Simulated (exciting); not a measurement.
Consider InP.

```yaml
crystal:
  lattice:
    - [5.53767, 0.00000, 0.00000]
    - [0.00000, 5.53767, 0.00000]
    - [0.00000, 0.00000, 5.53767]
  atoms:
    - { symbol: In, position: [0.00000, 0.00000, 0.00000] }
    - { symbol: In, position: [0.50000, 0.50000, 0.00000] }
    - { symbol: In, position: [0.50000, 0.00000, 0.50000] }
    - { symbol: In, position: [0.00000, 0.50000, 0.50000] }
    - { symbol: P, position: [0.50000, 0.00000, 0.00000] }
    - { symbol: P, position: [0.00000, 0.50000, 0.00000] }
    - { symbol: P, position: [0.00000, 0.00000, 0.50000] }
    - { symbol: P, position: [0.50000, 0.50000, 0.50000] }
```

Space group Fm-3m; a structure from a database of computed crystals, not necessarily the ambient phase.

Computed with exciting, Kohn-Sham DFT of a periodic cell, PBE, all-electron LAPW+lo, shipped species files.

> What can the converged electron density and electron localisation function tell about the bonding?

In–P (2.77 Å): ρ is about 0.3 e/Å³ halfway; the ELF peaks at about 0.80 in the valence shell of P, 1.0 Å from its nucleus, and drops to about 0.20 between the two atoms.

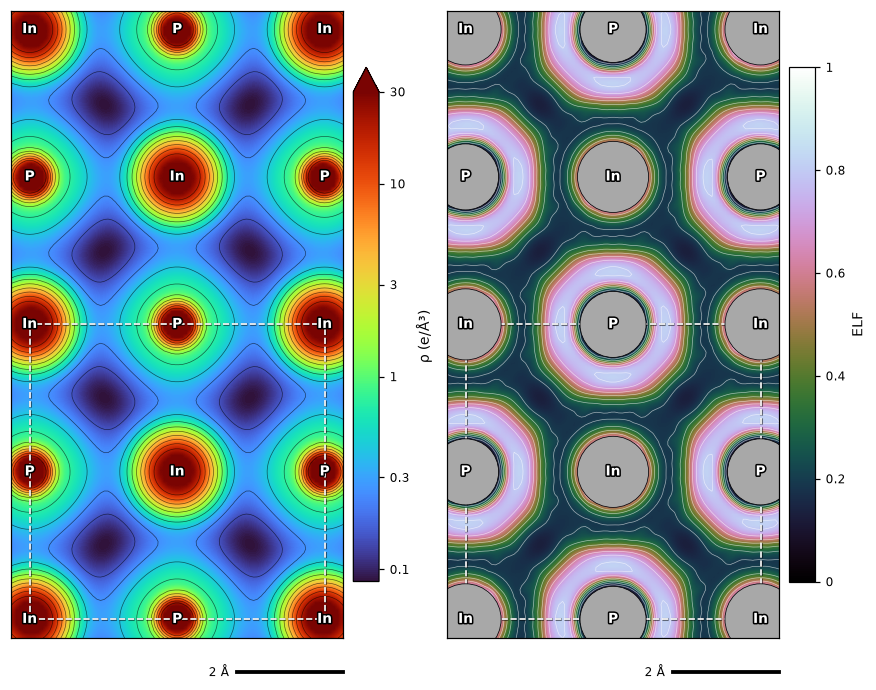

Computed electron density and electron localisation function on the (001) plane of the conventional cell, in this order. Grey discs cover the atomic cores in the ELF map. 

The PBE single point behind this (2 atoms in its input) took 43 s (wall time) on one thread of Intel Xeon 6975P-C (Granite Rapids). Command: `OMP_NUM_THREADS=1 exciting_smp`. The host was shared with other jobs.
